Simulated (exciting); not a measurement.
# The N K edge of GaN, electron and core hole interacting

GaN in the cubic space group F4̄3m; a = 4.507 Å. The absorbing N atom has four Ga at 1.95 Å as nearest neighbours. The all-electron program exciting solved the Bethe–Salpeter equation for the N K edge on LDA bands, with 11 empty bands on 6 × 6 × 6 k-points and a Lorentzian half width of 0.45 eV. The curves differ in how much of the interaction between the excited electron and the core hole they keep.

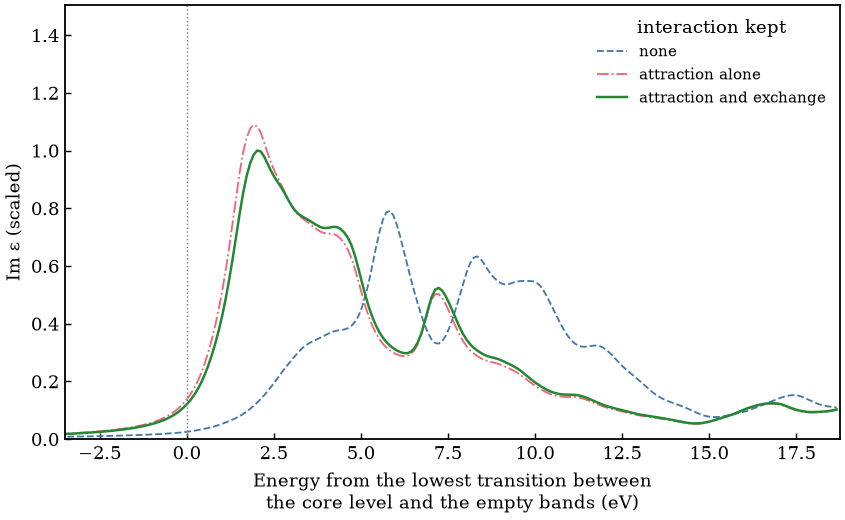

In the range drawn the curve without any interaction is highest at 5.8 eV, the one with the full interaction at 2.1 eV. Of the absorption drawn, the part below 3 eV rises from 6 to 33 %: the attraction between the electron and the hole moves weight down. The first bright line lies 0.5 eV above the plot's zero. On 216 k-points such energies aren't converged. The exchange part pushes the other way: without it the part below 3 eV would be 36 %. The computed onset is no measured edge energy, so only energy differences are shown. The cell is a computed one, so distances may differ a little from measured ones.

Wall times in the study that this comes from, which may hold more runs than are used here (exciting, LDA, LAPW, GaN, 2 atoms, k-mesh 6×6×6), on shared hosts:

| run | empty bands | hardware | runs | wall time |
| --- | --- | --- | --- | --- |
| SCF | – | 2 MPI ranks of Arm Neoverse V1 | 2 | 16 to 18 s each |
| core-level BSE | 11 | 2 MPI ranks of Arm Neoverse V1 | 1 | 24 min |
| independent-particle core spectrum, from stored matrix elements | 11 | 2 threads of Arm Neoverse V1 | 1 | 1.5 s |
| core-level BSE without exchange, from stored matrix elements | 11 | 2 threads of Arm Neoverse V1 | 1 | 90 s |

Each time is that of one step. Some steps read the files of earlier runs, which need not all be listed here.
